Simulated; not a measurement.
**F on a Mo(110) slab cut from the Im-3m phase: a line through a two-coordinate scan**

Aim: follow the energy of F on a Mo(110) slab cut from the Im-3m phase (3 atoms of substrate and one adsorbate in a 1 × 1 cell) along one coordinate, height of F4 above the plane of Mo3, with the other held at position of F4 along the first surface vector, from above Mo3 = 1.37 Å.

The COD entry's cell or inner coordinates are ideal or old and differ from later refinements, so a difference from it is no clean test against experiment.

Method: DFT PBE, scalar-relativistic, plane waves, PAW.

7 further runs of the same task are left out: 7 set aside as unsound or not needed. Runs told in other sessions of the task aren't counted.

### 1 Starting point

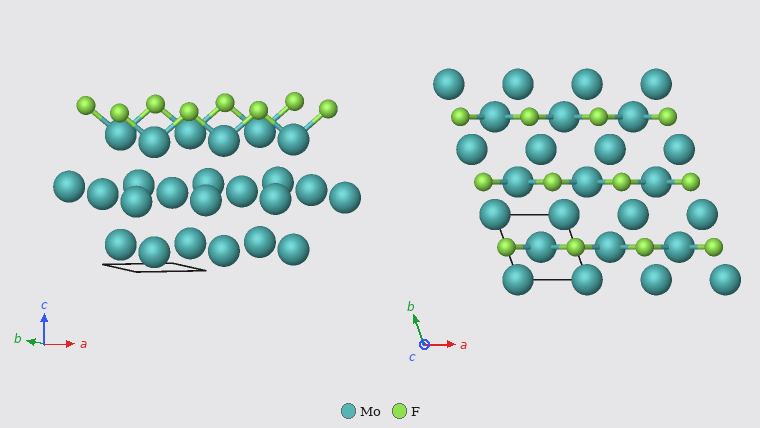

Start, viewed from the side (left, normal up) and from above (right); molybdenum teal, fluorine green; 3×3 surface cells (two deep in side views), with atoms on the cell's edges repeated; the outline under the slab is one cell, and the vacuum is left out.

Structure file:

```xyz
4
Lattice="2.7370 0.0000 0.0000 -0.9123 2.5805 0.0000 0.0000 0.0000 21.3082" Properties=species:S:1:pos:R:3 pbc="T T T"
Mo    0.9123    1.2903    4.0000
Mo    0.0000    0.0000    6.1542
Mo    0.9123    1.2903    8.3082
F     2.2809    1.2903    9.4782
```

This is the geometry of the first run shown, built on a cell relaxed beforehand with the same method.

### 2 The scan

Atoms count from 1 in the order of the input.

F is moved along a line over the surface and along the normal, above a rigid substrate.

- position of F4 along the first surface vector, from above Mo3: 6 values from 0.00 to 2.28 Å, periodic
- height of F4 above the plane of Mo3: 7 values from 1.17 to 3.87 Å

Nothing else is relaxed. Points are written as (first, second).

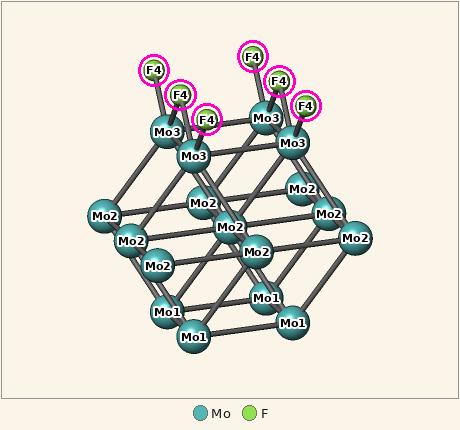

The geometry at (1.37 Å, 1.17 Å). Rings mark the moved atoms.

### 3 Grid point (1.37 Å, 1.17 Å)

A dipole layer in the vacuum cancels the field that periodic copies would set up if the slab's two faces differ.

input.yaml

```yaml
crystal:
  lattice:
    - [2.7370454666, 0.0, 0.0]
    - [-0.9123484889, 2.5805112132, 0.0]
    - [0.0, 0.0, 21.3082440453]
  atoms:
    - { symbol: Mo, position: [0.5, 0.5, 0.187720771] }
    - { symbol: Mo, position: [0.0, 0.0, 0.2888166432] }
    - { symbol: Mo, position: [0.5, 0.5, 0.3899074944] }
    - { symbol: F, position: [1.0, 0.5, 0.4448158199], spin: 1.0 }
basis:
  ecutwfc: 420
kpoints:
  mp_grid: { grid: [10, 10, 1] }
hamiltonian:
  xc: pbe
  pseudopotentials: { kind: paw, paw: { folder: soft_1 } }
scf:
  occupations: { method: gaussian, width: 0.1 }
output:
  forces: true
  eigenvalues: true
  populations: true
magnetization:
  spin_polarized: true
efield:
  axis: 3
  dipole_correction: true
  ramp_width: 0.04
```

Command:

```
> dft run input.yaml --threads 1 --pin off --max-ram 3072MiB --backend cpu --events-out ev --progress --plain --runs-dir out
```

Log (excerpt; [...] marks lines left out):

```text
Warning: RAYON_NUM_THREADS=1 ignored (pool sized by the plan → 1); use --threads N
[...]
Pseudopotentials: kind: paw
Pseudopotential: Mo, paw, valence charge 14, recommended cutoff 420 eV (normal), <dir>
Pseudopotential: F, paw, valence charge 7, recommended cutoff 420 eV (normal), <dir>
Functional definition: PBE
[...]
Crystal: 4 atoms, lattice volume = 150.500 Å³
Basis set: ecut = 420 eV, 2989 PW (Γ), exchange–correlation on 40×40×288 points (8 copies of the dense FFT grid, shifted against one another)
Bands: 30, of which v1, the nominal top of the filled ones, is band 25 counted from 1 (24 counted from 0)
Symmetry: 2 space group operations
k-points: 52 of 100
[...]
Starting moments: Σ|m| = 1 μB on 1 of 4 sites
[...]
SCF iter   1: F=—  HF=-15673.895990 eV  |F-HF|=—  |Δ(HF+E_count)|=         —  Δρ=4.97e-2 (↑3.62e-2 ↓4.97e-2)  dr2=2.27e1  dr2_m=1.09e0  M=0.031 μB ∫|m|=0.123 μB  β_m=0.31  ethr=3.10e-3  p=0.000 e·Å  D=3.65e-7 V/Å  ΔV_dip=-0.00 eV  dr2_dipole=2.59e0  V_vac-E_F(+/−)=5.85/5.85 eV  ⟨swp⟩=8.5  [...]
spin=Collinear: LDOS preconditioning applied to the charge; magnetization (m = ρ↑ − ρ↓) channel mixes plain (no charge-response kernel on spin).
[...]
density mixer auto → msr1: a metal under ldos (density of states about μ 1.78 of a free-electron gas's, 14 screened modes)
[...]
SCF iter  15: F=-15672.803238 eV  HF=-15672.803238 eV  |F-HF|=2.42e-10  |Δ(HF+E_count)|=   4.39e-9  Δρ=2.49e-7 (↑2.31e-7 ↓2.49e-7)  dr2=4.85e-10  dr2_m=7.55e-12  M=0.000 μB ∫|m|=0.000 μB  ethr=4.46e-12  p=0.061 e·Å  D=7.32e-2 V/Å  ΔV_dip=-1.56 eV  dr2_dipole=6.70e-11  [...]
WARN: the starting moments were not kept: the SCF closed with an absolute magnetisation of 2.4e-5 μB, where they sum to 1 μB in size (1 site). That is at most 0.1 of that sum. Measured as dr2_m measures the in/out step, that magnetisation stands 6.3e-11 eV from none, at or under the [...]
SCF converged after 15 iterations
Magnetization: 0.0000 μB (24.5000 up, 24.5000 down)
Absolute magnetization: 0.0000 μB (∫|ρ↑−ρ↓|, with the PAW one-centre terms)
Spin contamination: 0.0000 ħ² per cell (⟨S²⟩ above its minimum at these occupations)
Per-site moments (μB) at R_I (Å): [(6.2912088012492e-6, 1.1020477297954832), (-5.378482876493679e-7, 1.1020121451455807), (4.871612213337902e-6, 0.7427010059576703), (5.956611844388305e-7, 0.7427010059576703)]
Free energy (F): -15672.803238 eV
[...]
E sigma→0 (E₀):  -15672.792158 eV
Entropy (-TS):   -0.022159 eV (-5.540 meV/atom)
Fermi energy:    4.694959 eV
Dipole field:    D = 0.073151 V/Å  (p = 0.060841 e·Å, saw-weighted, corrected)
Work function:   Φ+ = 3.0605 eV   Φ− = 4.6192 eV
Levels:          The Fermi level and band energies are counted from a zero that moves with the ramp; work functions are not
[...]
--- Forces (eV/Å), atoms counted from 1 ---
  atom   1  Mo     0.00000000     0.00000000     0.02761349
  atom   2  Mo     0.00000000     0.00000000    -0.29528325
  atom   3  Mo     0.00000000     0.00000000   -11.48676581
  atom   4  F      0.00000000     0.00000000    11.75443755
[...]
--- Band table (eV; the first three rows and the last of 104) ---
[...]
--- Löwdin populations: 4 sites ---
  site symbol       q [e]    m [muB]
     0     Mo     13.9767     0.0000
     1     Mo     13.8648    -0.0000
     2     Mo     13.5564     0.0000
     3      F      7.3245     0.0000
  spilling = 0.005666 (of n_electrons = 49.000000)
```

Run time: 38 s. Hardware: 1 thread of Intel Xeon 6975P-C (Granite Rapids), shared host; peak memory 0.63 GiB.

Read from this run: work function 3.06 eV (top face), 4.62 eV (bottom face); dipole along +c 0.061 e·Å per cell.

### 4 The run at (1.37 Å, 1.54 Å)

input.yaml, as its differences from that of step 3:

```diff
@@ -9,3 +9,3 @@
     - { symbol: Mo, position: [0.5, 0.5, 0.3899074944] }
-    - { symbol: F, position: [1.0, 0.5, 0.4448158199], spin: 1.0 }
+    - { symbol: F, position: [1.0, 0.5, 0.4621799912], spin: 1.0 }
 basis:
```

Command:

```
> dft run input.yaml --threads 1 --pin off --max-ram 3072MiB --backend cpu --events-out ev --progress --plain --runs-dir out
```

Log (excerpt; [...] marks lines left out):

```text
[...]
WARN: the starting moments were not kept: the SCF closed with an absolute magnetisation of 3.8e-5 μB, where they sum to 1 μB in size (1 site). That is at most 0.1 of that sum. Measured as dr2_m measures the in/out step, that magnetisation stands 1.5e-10 eV from none, at or under the [...]
SCF converged after 15 iterations
Magnetization: 0.0000 μB (24.5000 up, 24.5000 down)
Absolute magnetization: 0.0000 μB (∫|ρ↑−ρ↓|, with the PAW one-centre terms)
Spin contamination: 0.0000 ħ² per cell (⟨S²⟩ above its minimum at these occupations)
Per-site moments (μB) at R_I (Å): [(1.4136900961268048e-5, 1.1020477297954832), (-2.090245216222374e-7, 1.1020121451455807), (5.636154152158697e-6, 0.8498355464175422), (4.967500806585613e-7, 0.8498355464175422)]
Free energy (F): -15674.877854 eV
[...]
E sigma→0 (E₀):  -15674.867807 eV
Entropy (-TS):   -0.020093 eV (-5.023 meV/atom)
Fermi energy:    3.552767 eV
Dipole field:    D = -0.068720 V/Å  (p = -0.057155 e·Å, saw-weighted, corrected)
Work function:   Φ+ = 6.0935 eV   Φ− = 4.6292 eV
Levels:          The Fermi level and band energies are counted from a zero that moves with the ramp; work functions are not
[...]
--- Forces (eV/Å), atoms counted from 1 ---
  atom   1  Mo     0.00000000     0.00000000     0.00652003
  atom   2  Mo     0.00000000     0.00000000    -0.33506522
  atom   3  Mo     0.00000000     0.00000000    -0.42918855
  atom   4  F      0.00000000     0.00000000     0.75772940
[...]
--- Band table (eV; the first three rows and the last of 104) ---
[...]
--- Löwdin populations: 4 sites ---
  site symbol       q [e]    m [muB]
     0     Mo     13.9756     0.0000
     1     Mo     13.8633     0.0000
     2     Mo     13.4859     0.0000
     3      F      7.4045     0.0000
  spilling = 0.005523 (of n_electrons = 49.000000)
```

It took 36 s on 1 thread of Intel Xeon 6975P-C (Granite Rapids), shared host; peak memory 0.63 GiB.

This gives work function 6.09 eV (top face), 4.63 eV (bottom face); dipole along +c -0.057 e·Å per cell.

### 5 The run at (1.37 Å, 1.90 Å)

input.yaml, as its differences from that of step 4:

```diff
@@ -9,3 +9,3 @@
     - { symbol: Mo, position: [0.5, 0.5, 0.3899074944] }
-    - { symbol: F, position: [1.0, 0.5, 0.4621799912], spin: 1.0 }
+    - { symbol: F, position: [1.0, 0.5, 0.4790748606], spin: 1.0 }
 basis:
```

Command:

```
> dft run input.yaml --threads 1 --pin off --max-ram 3072MiB --backend cpu --events-out ev --progress --plain --runs-dir out
```

Log (excerpt; [...] marks lines left out):

```text
Warning: RAYON_NUM_THREADS=1 ignored (pool sized by the plan → 1); use --threads N
[...]
Pseudopotentials: kind: paw
Pseudopotential: Mo, paw, valence charge 14, recommended cutoff 420 eV (normal), <dir>
Pseudopotential: F, paw, valence charge 7, recommended cutoff 420 eV (normal), <dir>
Functional definition: PBE
[...]
Crystal: 4 atoms, lattice volume = 150.500 Å³
Basis set: ecut = 420 eV, 2989 PW (Γ), exchange–correlation on 40×40×288 points (8 copies of the dense FFT grid, shifted against one another)
Bands: 30, of which v1, the nominal top of the filled ones, is band 25 counted from 1 (24 counted from 0)
Symmetry: 2 space group operations
k-points: 52 of 100
[...]
Starting moments: Σ|m| = 1 μB on 1 of 4 sites
[...]
SCF iter   1: F=—  HF=-15676.009295 eV  |F-HF|=—  |Δ(HF+E_count)|=         —  Δρ=5.32e-2 (↑3.42e-2 ↓5.32e-2)  dr2=1.24e1  dr2_m=1.08e0  M=0.024 μB ∫|m|=0.130 μB  β_m=0.31  ethr=3.10e-3  p=-0.000 e·Å  D=-1.36e-7 V/Å  ΔV_dip=0.00 eV  dr2_dipole=4.78e-1  V_vac-E_F(+/−)=6.05/6.05 eV  [...]
WARN: the starting moments were not kept: the SCF closed with an absolute magnetisation of 3.3e-5 μB, where they sum to 1 μB in size (1 site). That is at most 0.1 of that sum. Measured as dr2_m measures the in/out step, that magnetisation stands 1.2e-10 eV from none, at or under the [...]
Per-site moments (μB) at R_I (Å): [(1.3608873751901426e-5, 1.1020477297954832), (4.846300449121507e-7, 1.1020121451455807), (4.446745828262613e-6, 0.9658892048727441), (7.111608494991922e-7, 0.9658892048727441)]
Free energy (F): -15674.276721 eV
[...]
E sigma→0 (E₀):  -15674.266541 eV
Entropy (-TS):   -0.020360 eV (-5.090 meV/atom)
Fermi energy:    2.555592 eV
Dipole field:    D = -0.190793 V/Å  (p = -0.158685 e·Å, saw-weighted, corrected)
Work function:   Φ+ = 8.6786 eV   Φ− = 4.6131 eV
Levels:          The Fermi level and band energies are counted from a zero that moves with the ramp; work functions are not
[...]
--- Forces (eV/Å), atoms counted from 1 ---
  atom   1  Mo     0.00000000     0.00000000     0.00985998
  atom   2  Mo     0.00000000     0.00000000    -0.29462408
  atom   3  Mo     0.00000000     0.00000000     3.55394061
  atom   4  F      0.00000000     0.00000000    -3.26918309
[...]
--- Band table (eV; the first three rows and the last of 104) ---
[...]
--- Löwdin populations: 4 sites ---
  site symbol       q [e]    m [muB]
     0     Mo     13.9751     0.0000
     1     Mo     13.8646     0.0000
     2     Mo     13.4997     0.0000
     3      F      7.3921     0.0000
  spilling = 0.005479 (of n_electrons = 49.000000)
```

It took 38 s on 1 thread of Intel Xeon 6975P-C (Granite Rapids), shared host; peak memory 0.6 GiB.

This gives work function 8.68 eV (top face), 4.61 eV (bottom face); dipole along +c -0.159 e·Å per cell.

### 6 Point (1.37 Å, 2.67 Å)

input.yaml, as its differences from that of step 5:

```diff
@@ -9,3 +9,3 @@
     - { symbol: Mo, position: [0.5, 0.5, 0.3899074944] }
-    - { symbol: F, position: [1.0, 0.5, 0.4790748606], spin: 1.0 }
+    - { symbol: F, position: [1.0, 0.5, 0.515211109], spin: 1.0 }
 basis:
```

Command:

```
> dft run input.yaml --threads 1 --pin off --max-ram 3072MiB --backend cpu --events-out ev --progress --plain --runs-dir out
```

Log (excerpt; [...] marks lines left out):

```text
Warning: RAYON_NUM_THREADS=1 ignored (pool sized by the plan → 1); use --threads N
[...]
Pseudopotentials: kind: paw
Pseudopotential: Mo, paw, valence charge 14, recommended cutoff 420 eV (normal), <dir>
Pseudopotential: F, paw, valence charge 7, recommended cutoff 420 eV (normal), <dir>
Functional definition: PBE
[...]
Crystal: 4 atoms, lattice volume = 150.500 Å³
Basis set: ecut = 420 eV, 2989 PW (Γ), exchange–correlation on 40×40×288 points (8 copies of the dense FFT grid, shifted against one another)
Bands: 30, of which v1, the nominal top of the filled ones, is band 25 counted from 1 (24 counted from 0)
Symmetry: 2 space group operations
k-points: 52 of 100
[...]
Starting moments: Σ|m| = 1 μB on 1 of 4 sites
[...]
Free energy (F): -15671.794357 eV
[...]
E sigma→0 (E₀):  -15671.782229 eV
Entropy (-TS):   -0.024256 eV (-6.064 meV/atom)
Fermi energy:    1.917355 eV
Dipole field:    D = -0.265893 V/Å  (p = -0.221147 e·Å, saw-weighted, corrected)
Work function:   Φ+ = 10.3252 eV   Φ− = 4.6595 eV
Levels:          The Fermi level and band energies are counted from a zero that moves with the ramp; work functions are not
[...]
--- Forces (eV/Å), atoms counted from 1 ---
  atom   1  Mo     0.00000000     0.00000000    -0.01603653
  atom   2  Mo     0.00000000     0.00000000    -0.01517150
  atom   3  Mo     0.00000000     0.00000000     1.98290435
  atom   4  F      0.00000000     0.00000000    -1.95170702
[...]
--- Band table (eV; the first three rows and the last of 104) ---
[...]
--- Löwdin populations: 4 sites ---
  site symbol       q [e]    m [muB]
     0     Mo     13.9618     0.0093
     1     Mo     13.8566    -0.0055
     2     Mo     13.6851    -0.0081
     3      F      7.2465     0.4952
  spilling = 0.005101 (of n_electrons = 49.000000)
```

Run time: 40 s. Hardware: 1 thread of Intel Xeon 6975P-C (Granite Rapids), shared host; peak memory 0.63 GiB.

Read from this run: work function 10.33 eV (top face), 4.66 eV (bottom face); dipole along +c -0.221 e·Å per cell.

### 7 Grid point (1.37 Å, 3.17 Å)

input.yaml, as its differences from that of step 6:

```diff
@@ -9,3 +9,3 @@
     - { symbol: Mo, position: [0.5, 0.5, 0.3899074944] }
-    - { symbol: F, position: [1.0, 0.5, 0.515211109], spin: 1.0 }
+    - { symbol: F, position: [1.0, 0.5, 0.5386762054], spin: 1.0 }
 basis:
@@ -23,2 +23,6 @@
   populations: true
+  write_density: true
+  write_potential: true
+  elf: true
+  volumetric_format: npy
 magnetization:
```

Command:

```
> dft run input.yaml --threads 1 --pin off --max-ram 3072MiB --backend cpu --events-out ev --progress --plain --runs-dir out
```

Log (excerpt; [...] marks lines left out):

```text
Warning: RAYON_NUM_THREADS=1 ignored (pool sized by the plan → 1); use --threads N
[...]
Pseudopotentials: kind: paw
Pseudopotential: Mo, paw, valence charge 14, recommended cutoff 420 eV (normal), <dir>
Pseudopotential: F, paw, valence charge 7, recommended cutoff 420 eV (normal), <dir>
Functional definition: PBE
[...]
Crystal: 4 atoms, lattice volume = 150.500 Å³
Basis set: ecut = 420 eV, 2989 PW (Γ), exchange–correlation on 40×40×288 points (8 copies of the dense FFT grid, shifted against one another)
Bands: 30, of which v1, the nominal top of the filled ones, is band 25 counted from 1 (24 counted from 0)
Symmetry: 2 space group operations
k-points: 52 of 100
[...]
Starting moments: Σ|m| = 1 μB on 1 of 4 sites
[...]
SCF iter   1: F=—  HF=-15673.471860 eV  |F-HF|=—  |Δ(HF+E_count)|=         —  Δρ=6.23e-2 (↑3.23e-2 ↓6.23e-2)  dr2=2.78e1  dr2_m=1.06e0  M=0.021 μB ∫|m|=0.132 μB  β_m=0.31  ethr=3.10e-3  p=-0.000 e·Å  D=-4.97e-7 V/Å  ΔV_dip=0.00 eV  dr2_dipole=1.20e1  V_vac-E_F(+/−)=6.31/6.31 eV  ⟨swp⟩=7.4 [...]
WARN: The output density's exchange-correlation potential varies sharply where the density is thin. Do not read a vacuum level from v_tot or v_xc, or from such a field of the output density. On a cell that repeats whose density bears no net charge and no dipole along the vacuum's axis use [...]
Per-site moments (μB) at R_I (Å): [(0.011239809430585359, 1.1020477297954832), (-0.0010094185942473145, 1.1020121451455807), (0.010987938447982654, 1.1020121451455807), (0.7200007340841776, 1.1290312549725001)]
Free energy (F): -15671.111462 eV
[...]
E sigma→0 (E₀):  -15671.100161 eV
Entropy (-TS):   -0.022601 eV (-5.650 meV/atom)
Fermi energy:    1.888926 eV
Dipole field:    D = -0.268495 V/Å  (p = -0.223311 e·Å, saw-weighted, corrected)
Work function:   Φ+ = 10.4347 eV   Φ− = 4.7136 eV
Levels:          The Fermi level and band energies are counted from a zero that moves with the ramp; work functions are not
[...]
--- Forces (eV/Å), atoms counted from 1 ---
  atom   1  Mo     0.00000000     0.00000000    -0.05812474
  atom   2  Mo     0.00000000     0.00000000     0.08263251
  atom   3  Mo     0.00000000     0.00000000     0.90024472
  atom   4  F      0.00000000     0.00000000    -0.92478745
[...]
--- Band table (eV; the first three rows and the last of 104) ---
[...]
--- Löwdin populations: 4 sites ---
  site symbol       q [e]    m [muB]
     0     Mo     13.9531     0.0181
     1     Mo     13.8560    -0.0011
     2     Mo     13.7678     0.0049
     3      F      7.1804     0.7192
  spilling = 0.004954 (of n_electrons = 49.000000)
```

Wall time 39 s (1 thread of Intel Xeon 6975P-C (Granite Rapids), shared host); peak memory 0.63 GiB.

Read from this run: work function 10.43 eV (top face), 4.71 eV (bottom face); dipole along +c -0.223 e·Å per cell.

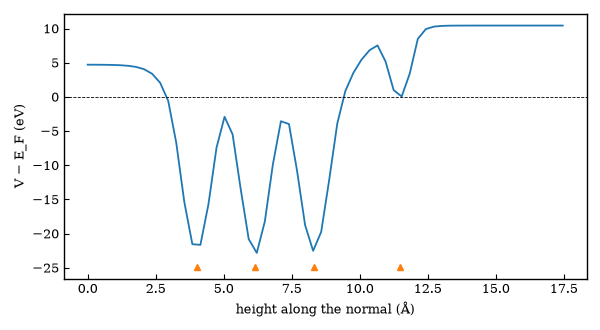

Plane-averaged electrostatic potential energy of an electron across the slab, counted from the Fermi level; triangles mark the atomic planes. The flat parts are the vacuum levels.

Site by site:

```csv
atom,moment in the atom's sphere (μB),Löwdin electrons
Mo1,0.01,13.95
Mo2,0.00,13.86
Mo3,0.01,13.77
F4,0.72,7.18
```

The Löwdin counts miss 0.24 of the 49 electrons, which the atomic orbitals do not span, so they are no charges.

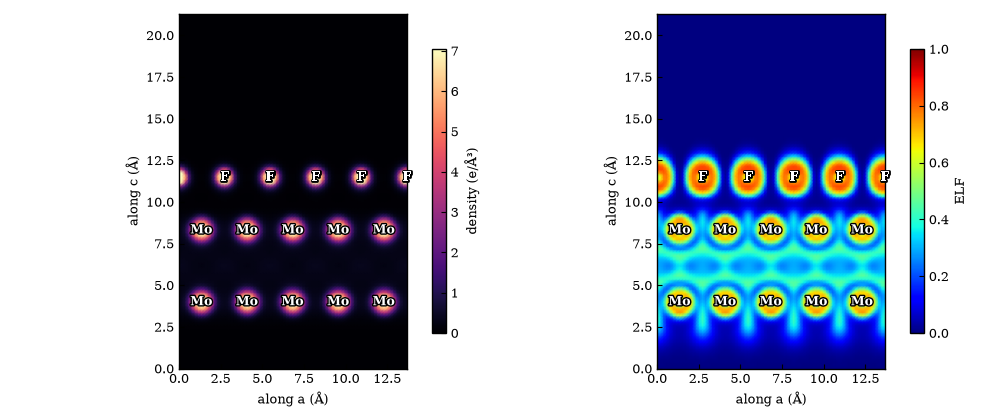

Density (left) and ELF (right) in a lattice plane of the grid's cell (edges 2.74 and 21.31 Å, at 0.500 of the third edge), which holds Mo and F. Only atoms in the plane are labelled; the density scale stops at 7.05 e/Å³. Both are smooth fields of the valence electrons: close to the nuclei they are not physical.

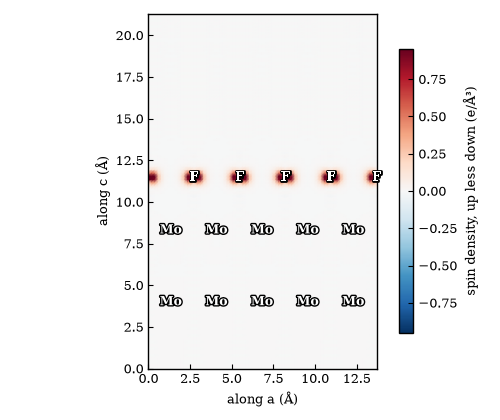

Spin density in a lattice plane of the grid's cell (edges 2.74 and 21.31 Å, at 0.500 of the third edge), which holds Mo and F.

The highest ELF values outside the cores: 0.84 in the shell around F, 0.5 Å from F; 0.55 between the atoms, 1.8 Å from Mo.

(Part 1 of 2 ends here.)
